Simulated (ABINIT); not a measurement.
## One-shot and iterated GW across 7 crystals

How far do iterated schemes move the gap beyond G0W0, and is the step the same for all crystals?

Gaps and energies not marked as measured are computed: ABINIT 10.8.3, plane waves, norm-conserving files.

The database entry behind the starting cell differs from later determinations by our own check (c about 1 % long), so it need not match the best structure at ambient conditions.

## Step 1: Method

Loops that did not settle are left out of this table. Each loop was run until the gap settled to 0.01 to 0.02 eV. evGW0 updates the levels in G alone, evGW those in G and W, QSGW levels and orbitals. Where a scheme ran at other bands or cutoff, its change from its own G0W0 step is added to the G0W0 column.

One of the inputs, for PbO (P4/nmm):

```
acell 3*1.0 Angstrom
rprim 
  3.974800000000 0.000000000000 0.000000000000
  0.000000000000 3.974800000000 0.000000000000
  0.000000000000 0.000000000000 5.022700000000
ntypat 2
znucl 82 8
natom 4
typat 1 1 2 2
xred 
  0.000000000000 0.500000000000 0.238514000000
  0.500000000000 0.000000000000 0.761486000000
  0.000000000000 0.000000000000 0.000000000000
  0.500000000000 0.500000000000 0.000000000000
pp_dirpath "pseudos"
pseudos "Pb.upf, O.upf"
ecut 42
ngkpt 4 4 2
nshiftk 1
shiftk 0 0 0
kptopt 1
chksymbreak 0
istwfk *1
occopt 1
irdwfk 1
optdriver 4
nband 87
gwcalctyp 0
ecutsigx 42
symsigma 1
nkptgw 2
kptgw 
  0.0000000000 0.0000000000 0.0000000000
  0.5000000000 0.5000000000 0.0000000000
bdgw 
  26 30
  27 30
ecuteps 4
irdscr 1
ppmodel 1
indata_prefix "in"
outdata_prefix "out"
tmpdata_prefix "tmp"
```

## Step 2: The crystals

```
       crystal  space group  atoms  Å³/atom  start   mesh  bands  screening cutoff (eV)
  PbO (P4/nmm)       P4/nmm      4     19.8    PBE  4×4×2     87                  108.8
NbAgO3 (Pm-3m)        Pm-3m      5     13.0    LDA  2×2×2     51                   87.1
 KCl (Sylvite)        Fm-3m      2     31.2    PBE  4×4×4     55                  108.8
  GaN (P6_3mc)       P6_3mc      4     11.4    PBE  3×3×2     81                  130.6
  AlN (P6_3mc)       P6_3mc      4     10.5    PBE  3×3×4     75                  136.1
   P2Ru (Pnnm)         Pnnm      6     14.4    LDA  2×2×4    131                  130.6
 SnSe2 (P-3m1)        P-3m1      3     25.7    PBE  3×3×2    124                  108.8
```

## Step 3: Gaps on the mesh

In eV.

```
       crystal  start  G0W0  QSGW
  PbO (P4/nmm)   1.17  1.20  1.76
NbAgO3 (Pm-3m)   1.31  2.64  2.54
 KCl (Sylvite)   5.19  7.90  9.20
  GaN (P6_3mc)   1.92  2.60  3.08
  AlN (P6_3mc)   4.22  5.36  6.15
   P2Ru (Pnnm)   0.46  0.84  1.13
 SnSe2 (P-3m1)   1.10  1.67  1.82
```

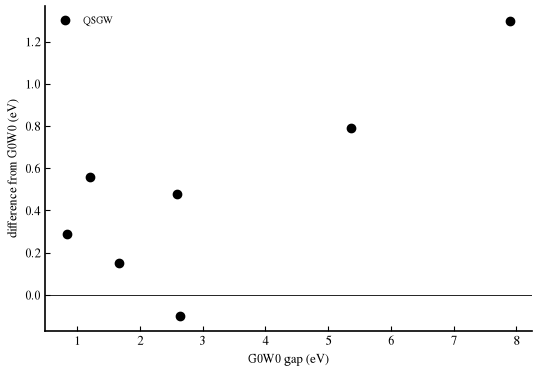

Each treatment against G0W0.

## Step 4: Differences

```
treatment  crystals  mean change from G0W0 (eV)  least   most  mean change (% of the gap)
     QSGW         7                       +0.49  −0.10  +1.30                         +19
```

## Step 5: Summary of results

```json
{
 "crystals": "7",
 "against G0W0": "QSGW, +0.49 eV on average"
}
```

What this shows: Against G0W0 the mean changes are +0.49 eV (QSGW). Updating W usually weakens the screening, since the gap it sees is wider. Relative to its gap, PbO (P4/nmm) responds most to QSGW: +0.56 eV on 1.20 eV. For QSGW the change grows with the gap (correlation 0.80). Vertex terms are left out. For GaN, NbAgO3, P2Ru, PbO and SnSe2: the many-body steps are scalar-relativistic: spin-orbit coupling is not in them. For PbO: where an edge is built on 6p states of lead, bismuth or thallium, scalar-relativistic gaps usually stand too wide, by a few tenths to over one eV. In the updated screening the q = 0 part is built from Kohn-Sham bands under a rigid shift, the other q from the quasiparticle levels. For NbAgO3: a d shell, filled or nearly so, lies near the gap. One-shot GW converges very slowly in bands there, not always from below, and on a semilocal start the gap tends to come out low; starts rich in exact exchange can overshoot instead.

Wall times in the study that this comes from, which may hold more runs than are used here (ABINIT), on shared hosts:

| run | level | formula | atoms | k-mesh | cutoff | bands | screening cutoff | frequencies | hardware | runs | wall time |
| --- | --- | --- | --- | --- | --- | --- | --- | --- | --- | --- | --- |
| SCF | PBE | SnSe2; GaN; KCl | 2 to 4 | 6×6×4 to 6×6×6 | 33 Ha to 48 Ha | – | – | – | 4 MPI ranks of Arm Neoverse V1 | 3 | 11 to 88 s each |
| bands | PBE | SnSe2; GaN; KCl | 2 to 4 | – | 33 Ha to 48 Ha | – | – | – | 4 MPI ranks of Arm Neoverse V1 | 3 | 21 to 70 s each |
| states at fixed density | PBE | SnSe2; GaN; KCl | 2 to 4 | 3×3×2 to 4×4×4 | 33 Ha to 48 Ha | 59 to 136 | – | – | 4 MPI ranks of Arm Neoverse V1 | 3 | 15 to 70 s each |
| screening | PBE | SnSe2; GaN; KCl | 2 to 4 | 3×3×2 to 4×4×4 | 33 Ha to 48 Ha | 55 to 124 | 4 Ha | plasmon pole | 4 MPI ranks of Arm Neoverse V1 | 3 | 11 to 45 s each |
| G0W0 self-energy | PBE | SnSe2; GaN; KCl | 2 to 4 | 3×3×2 to 4×4×4 | 33 Ha to 48 Ha | 55 to 124 | 4 Ha | plasmon pole | 4 MPI ranks of Arm Neoverse V1 | 3 | 3.2 to 6.2 s each |
| QSGW self-energy, one cycle | PBE | SnSe2; GaN; KCl | 2 to 4 | 3×3×2 to 4×4×4 | 33 Ha to 48 Ha | 55 to 124 | 4 Ha | plasmon pole | 4 MPI ranks of Arm Neoverse V1 | 17 | 24 s to 2.4 min each |
| screening, one cycle | PBE | SnSe2; GaN; KCl | 2 to 4 | 3×3×2 to 4×4×4 | 33 Ha to 48 Ha | 55 to 124 | 4 Ha | plasmon pole | 4 MPI ranks of Arm Neoverse V1 | 28 | 3.8 to 26 s each |
| SCF | PBE | SnSe2 | 3 | 6×6×4 | 48 Ha | – | – | – | 4 MPI ranks of Arm Neoverse N1 | 1 | 2.6 min |
| bands | PBE | SnSe2 | 3 | – | 48 Ha | – | – | – | 4 MPI ranks of Arm Neoverse N1 | 1 | 3.2 min |
| states at fixed density | PBE | SnSe2 | 3 | 3×3×2 | 48 Ha | 136 | – | – | 4 MPI ranks of Arm Neoverse N1 | 1 | 1.7 min |
| screening | PBE | SnSe2 | 3 | 3×3×2 | 48 Ha | 124 | 4 Ha | plasmon pole | 4 MPI ranks of Arm Neoverse N1 | 1 | 79 s |
| G0W0 self-energy | PBE | SnSe2 | 3 | 3×3×2 | 48 Ha | 124 | 4 Ha | plasmon pole | 4 MPI ranks of Arm Neoverse N1 | 1 | 9.6 s |
| QSGW self-energy, one cycle | PBE | SnSe2 | 3 | 3×3×2 | 48 Ha | 124 | 4 Ha | plasmon pole | 4 MPI ranks of Arm Neoverse N1 | 6 | 3.2 min each |
| screening, one cycle | PBE | SnSe2 | 3 | 3×3×2 | 48 Ha | 124 | 4 Ha | plasmon pole | 4 MPI ranks of Arm Neoverse N1 | 10 | 38 to 46 s each |
| SCF | LDA | P2Ru | 6 | 4×4×8 | 40 Ha | – | – | – | 8 MPI ranks of AMD EPYC 9R45 (Zen 5) | 1 | 31 s |
| bands | LDA | P2Ru | 6 | – | 40 Ha | – | – | – | 8 MPI ranks of AMD EPYC 9R45 (Zen 5) | 1 | 38 s |
| states at fixed density | LDA | P2Ru | 6 | 2×2×4 | 40 Ha | 99 | – | – | 8 MPI ranks of AMD EPYC 9R45 (Zen 5) | 1 | 23 s |
| screening | LDA | P2Ru | 6 | 2×2×4 | 40 Ha | 91 | 4 Ha | plasmon pole | 8 MPI ranks of AMD EPYC 9R45 (Zen 5) | 1 | 25 s |
| G0W0 self-energy | LDA | P2Ru | 6 | 2×2×4 | 40 Ha | 91 | 4 Ha | plasmon pole | 8 MPI ranks of AMD EPYC 9R45 (Zen 5) | 1 | 5.2 s |
| QSGW self-energy, one cycle | LDA | P2Ru | 6 | 2×2×4 | 40 Ha | 91 | 4 Ha | plasmon pole | 8 MPI ranks of AMD EPYC 9R45 (Zen 5) | 5 | 50 to 53 s each |
| screening, one cycle | LDA | P2Ru | 6 | 2×2×4 | 40 Ha | 91 | 4 Ha | plasmon pole | 8 MPI ranks of AMD EPYC 9R45 (Zen 5) | 8 | 11 to 16 s each |
| SCF | LDA | P2Ru | 6 | 4×4×8 | 40 Ha | – | – | – | 4 MPI ranks of Arm Neoverse V1 | 1 | 2 min |
| bands | LDA | P2Ru | 6 | – | 40 Ha | – | – | – | 4 MPI ranks of Arm Neoverse V1 | 1 | 2.2 min |
| states at fixed density | LDA | P2Ru | 6 | 2×2×4 | 40 Ha | 143 | – | – | 4 MPI ranks of Arm Neoverse V1 | 1 | 2 min |
| screening | LDA | P2Ru | 6 | 2×2×4 | 40 Ha | 131 | 4.8 Ha | plasmon pole | 4 MPI ranks of Arm Neoverse V1 | 1 | 3.3 min |
| G0W0 self-energy | LDA | P2Ru | 6 | 2×2×4 | 40 Ha | 131 | 4.8 Ha | plasmon pole | 4 MPI ranks of Arm Neoverse V1 | 1 | 30 s |
| evGW0 self-energy, one cycle | LDA | P2Ru | 6 | 2×2×4 | 40 Ha | 131 | 4.8 Ha | plasmon pole | 4 MPI ranks of Arm Neoverse V1 | 5 | 11 to 12 min each |
| screening, one cycle | LDA | P2Ru | 6 | 2×2×4 | 40 Ha | 131 | 4.8 Ha | plasmon pole | 4 MPI ranks of Arm Neoverse V1 | 4 | 66 s to 2.1 min each |
| evGW self-energy, one cycle | LDA | P2Ru | 6 | 2×2×4 | 40 Ha | 131 | 4.8 Ha | plasmon pole | 4 MPI ranks of Arm Neoverse V1 | 2 | 11 min each |
| SCF | PBE | AlN | 4 | 6×6×4 | 36 Ha | – | – | – | 8 MPI ranks of Arm Neoverse V1 | 1 | 5.3 s |
| bands | PBE | AlN | 4 | – | 36 Ha | – | – | – | 8 MPI ranks of Arm Neoverse V1 | 1 | 7.3 s |
| states at fixed density | PBE | AlN | 4 | 3×3×4 | 36 Ha | 83 | – | – | 8 MPI ranks of Arm Neoverse V1 | 1 | 34 s |
| screening | PBE | AlN | 4 | 3×3×4 | 36 Ha | 75 | 5 Ha | plasmon pole | 8 MPI ranks of Arm Neoverse V1 | 1 | 5.9 s |
| G0W0 self-energy | PBE | AlN | 4 | 3×3×4 | 36 Ha | 75 | 5 Ha | plasmon pole | 8 MPI ranks of Arm Neoverse V1 | 1 | 2.7 s |
| QSGW self-energy, one cycle | PBE | AlN | 4 | 3×3×4 | 36 Ha | 75 | 5 Ha | plasmon pole | 8 MPI ranks of Arm Neoverse V1 | 6 | 35 s each |
| screening, one cycle | PBE | AlN | 4 | 3×3×4 | 36 Ha | 75 | 5 Ha | plasmon pole | 8 MPI ranks of Arm Neoverse V1 | 10 | 3.3 to 4.8 s each |
| SCF | PBE | GaN; PbO | 4 | 6×6×4 | 42 Ha to 45 Ha | – | – | – | 4 MPI ranks of Arm Neoverse V2 | 2 | 36 s to 1.7 min each |
| bands | PBE | GaN; PbO | 4 | – | 42 Ha to 45 Ha | – | – | – | 4 MPI ranks of Arm Neoverse V2 | 2 | 48 to 88 s each |
| states at fixed density | PBE | GaN; PbO | 4 | 3×3×2 to 4×4×2 | 42 Ha to 45 Ha | 89 to 95 | – | – | 4 MPI ranks of Arm Neoverse V2 | 2 | 18 to 60 s each |
| screening | PBE | GaN; PbO | 4 | 3×3×2 to 4×4×2 | 42 Ha to 45 Ha | 81 to 87 | 4 Ha to 4.8 Ha | plasmon pole | 4 MPI ranks of Arm Neoverse V2 | 2 | 14 to 88 s each |
| G0W0 self-energy | PBE | GaN; PbO | 4 | 3×3×2 to 4×4×2 | 42 Ha to 45 Ha | 81 to 87 | 4 Ha to 4.8 Ha | plasmon pole | 4 MPI ranks of Arm Neoverse V2 | 2 | 3.2 to 9.3 s each |
| evGW0 self-energy, one cycle | PBE | GaN | 4 | 3×3×2 | 45 Ha | 81 | 4.8 Ha | plasmon pole | 4 MPI ranks of Arm Neoverse V2 | 3 | 23 to 24 s each |
| screening, one cycle | PBE | GaN; PbO | 4 | 3×3×2 to 4×4×2 | 42 Ha to 45 Ha | 81 to 87 | 4 Ha to 4.8 Ha | plasmon pole | 4 MPI ranks of Arm Neoverse V2 | 20 | 7.8 to 67 s each |
| evGW self-energy, one cycle | PBE | GaN | 4 | 3×3×2 | 45 Ha | 81 | 4.8 Ha | plasmon pole | 4 MPI ranks of Arm Neoverse V2 | 3 | 24 s each |
| SCF | LDA | NbAgO3 | 5 | 6×6×6 | 39 Ha | – | – | – | 4 MPI ranks of Arm Neoverse V2 | 1 | 40 s |
| bands | LDA | NbAgO3 | 5 | – | 39 Ha | – | – | – | 4 MPI ranks of Arm Neoverse V2 | 1 | 46 s |
| states at fixed density | LDA | NbAgO3 | 5 | 2×2×2 | 39 Ha | 55 | – | – | 4 MPI ranks of Arm Neoverse V2 | 1 | 7.8 s |
| screening | LDA | NbAgO3 | 5 | 2×2×2 | 39 Ha | 51 | 3.2 Ha | plasmon pole | 4 MPI ranks of Arm Neoverse V2 | 1 | 5.4 s |
| G0W0 self-energy | LDA | NbAgO3 | 5 | 2×2×2 | 39 Ha | 51 | 3.2 Ha | plasmon pole | 4 MPI ranks of Arm Neoverse V2 | 1 | 4.2 s |
| QSGW self-energy, one cycle | LDA | NbAgO3 | 5 | 2×2×2 | 39 Ha | 51 | 3.2 Ha | plasmon pole | 4 MPI ranks of Arm Neoverse V2 | 6 | 12 s each |
| screening, one cycle | LDA | NbAgO3 | 5 | 2×2×2 | 39 Ha | 51 | 3.2 Ha | plasmon pole | 4 MPI ranks of Arm Neoverse V2 | 10 | 3.3 to 5.4 s each |
| QSGW self-energy, one cycle | PBE | PbO | 4 | 4×4×2 | 42 Ha | 87 | 4 Ha | plasmon pole | 4 MPI ranks of Arm Neoverse V2 | 8 | 2.9 to 3.4 min each |
| SCF | PBE | PbO | 4 | 6×6×4 | 42 Ha | – | – | – | 4 MPI ranks of Intel Xeon Platinum 8488C (Sapphire Rapids) | 1 | 87 s |
| bands | PBE | PbO | 4 | – | 42 Ha | – | – | – | 4 MPI ranks of Intel Xeon Platinum 8488C (Sapphire Rapids) | 1 | 77 s |
| states at fixed density | PBE | PbO | 4 | 4×4×2 | 42 Ha | 66 | – | – | 4 MPI ranks of Intel Xeon Platinum 8488C (Sapphire Rapids) | 1 | 34 s |
| screening | PBE | PbO | 4 | 4×4×2 | 42 Ha | 60 | 3.2 Ha | plasmon pole | 4 MPI ranks of Intel Xeon Platinum 8488C (Sapphire Rapids) | 1 | 44 s |
| G0W0 self-energy | PBE | PbO | 4 | 4×4×2 | 42 Ha | 60 | 3.2 Ha | plasmon pole | 4 MPI ranks of Intel Xeon Platinum 8488C (Sapphire Rapids) | 1 | 8.2 s |
| QSGW self-energy, one cycle | PBE | PbO | 4 | 4×4×2 | 42 Ha | 60 | 3.2 Ha | plasmon pole | 4 MPI ranks of Intel Xeon Platinum 8488C (Sapphire Rapids) | 8 | 2.8 to 3 min each |
| screening, one cycle | PBE | PbO | 4 | 4×4×2 | 42 Ha | 60 | 3.2 Ha | plasmon pole | 4 MPI ranks of Intel Xeon Platinum 8488C (Sapphire Rapids) | 14 | 17 to 30 s each |
| SCF | PBE | PbO | 4 | 6×6×4 | 42 Ha | – | – | – | 8 MPI ranks of AMD EPYC 9R45 (Zen 5) | 1 | 26 s |
| bands | PBE | PbO | 4 | – | 42 Ha | – | – | – | 8 MPI ranks of AMD EPYC 9R45 (Zen 5) | 1 | 23 s |
| states at fixed density | PBE | PbO | 4 | 4×4×2 | 42 Ha | 111 | – | – | 8 MPI ranks of AMD EPYC 9R45 (Zen 5) | 1 | 30 s |
| screening | PBE | PbO | 4 | 4×4×2 | 42 Ha | 101 | 3.9 Ha | plasmon pole | 8 MPI ranks of AMD EPYC 9R45 (Zen 5) | 1 | 27 s |
| G0W0 self-energy | PBE | PbO | 4 | 4×4×2 | 42 Ha | 101 | 3.9 Ha | plasmon pole | 8 MPI ranks of AMD EPYC 9R45 (Zen 5) | 1 | 5.4 s |
| evGW0 self-energy, one cycle | PBE | PbO | 4 | 4×4×2 | 42 Ha | 101 | 3.9 Ha | plasmon pole | 8 MPI ranks of AMD EPYC 9R45 (Zen 5) | 4 | 79 to 80 s each |
| screening, one cycle | PBE | PbO | 4 | 4×4×2 | 42 Ha | 101 | 3.9 Ha | plasmon pole | 8 MPI ranks of AMD EPYC 9R45 (Zen 5) | 6 | 9.3 to 19 s each |
| evGW self-energy, one cycle | PBE | PbO | 4 | 4×4×2 | 42 Ha | 101 | 3.9 Ha | plasmon pole | 8 MPI ranks of AMD EPYC 9R45 (Zen 5) | 3 | 79 s each |
| SCF | PBE | PbO | 4 | 6×6×4 | 42 Ha | – | – | – | 8 MPI ranks of Intel Xeon 6975P-C (Granite Rapids) | 1 | 50 s |
| bands | PBE | PbO | 4 | – | 42 Ha | – | – | – | 8 MPI ranks of Intel Xeon 6975P-C (Granite Rapids) | 1 | 41 s |
| states at fixed density | PBE | PbO | 4 | 4×4×2 | 42 Ha | 136 | – | – | 8 MPI ranks of Intel Xeon 6975P-C (Granite Rapids) | 1 | 73 s |
| screening | PBE | PbO | 4 | 4×4×2 | 42 Ha | 124 | 4.8 Ha | plasmon pole | 8 MPI ranks of Intel Xeon 6975P-C (Granite Rapids) | 1 | 99 s |
| G0W0 self-energy | PBE | PbO | 4 | 4×4×2 | 42 Ha | 124 | 4.8 Ha | plasmon pole | 8 MPI ranks of Intel Xeon 6975P-C (Granite Rapids) | 1 | 12 s |
| evGW0 self-energy, one cycle | PBE | PbO | 4 | 4×4×2 | 42 Ha | 124 | 4.8 Ha | plasmon pole | 8 MPI ranks of Intel Xeon 6975P-C (Granite Rapids) | 3 | 2.7 to 3.2 min each |
| screening, one cycle | PBE | PbO | 4 | 4×4×2 | 42 Ha | 124 | 4.8 Ha | plasmon pole | 8 MPI ranks of Intel Xeon 6975P-C (Granite Rapids) | 6 | 28 to 80 s each |
| evGW self-energy, one cycle | PBE | PbO | 4 | 4×4×2 | 42 Ha | 124 | 4.8 Ha | plasmon pole | 8 MPI ranks of Intel Xeon 6975P-C (Granite Rapids) | 3 | 3.2 to 4 min each |
| SCF | PBE | PbO | 4 | 6×6×4 | 42 Ha | – | – | – | 8 MPI ranks of Arm Neoverse N1 | 1 | 96 s |
| bands | PBE | PbO | 4 | – | 42 Ha | – | – | – | 8 MPI ranks of Arm Neoverse N1 | 1 | 81 s |
| states at fixed density | PBE | PbO | 4 | 4×4×2 | 42 Ha | 95 | – | – | 8 MPI ranks of Arm Neoverse N1 | 1 | 72 s |
| screening | PBE | PbO | 4 | 4×4×2 | 42 Ha | 87 | 4 Ha | plasmon pole | 8 MPI ranks of Arm Neoverse N1 | 1 | 99 s |
| G0W0 self-energy | PBE | PbO | 4 | 4×4×2 | 42 Ha | 87 | 4 Ha | plasmon pole | 8 MPI ranks of Arm Neoverse N1 | 1 | 11 s |
| QSGW self-energy, one cycle | PBE | PbO | 4 | 4×4×2 | 42 Ha | 87 | 4 Ha | plasmon pole | 8 MPI ranks of Arm Neoverse N1 | 8 | 4.2 to 5.8 min each |
| screening, one cycle | PBE | PbO | 4 | 4×4×2 | 42 Ha | 87 | 4 Ha | plasmon pole | 8 MPI ranks of Arm Neoverse N1 | 14 | 29 s to 1.8 min each |

Each time is that of one step. Some steps read the files of earlier runs, which need not all be listed here.

[Logs are printed without paths, hosts, clocks, repeated set-up lines and the standing remarks that a program may print on its own settings, such as how far it seeks lower states.]

[Left out beforehand: crystals with runaway screening, known faults of the files or negative or very small gaps, and measured values struck by readers.]

[Hosts, paths, dates, database ids (printed as entryN), source tags and the programs' standing remarks are cut or masked in the printed files.]
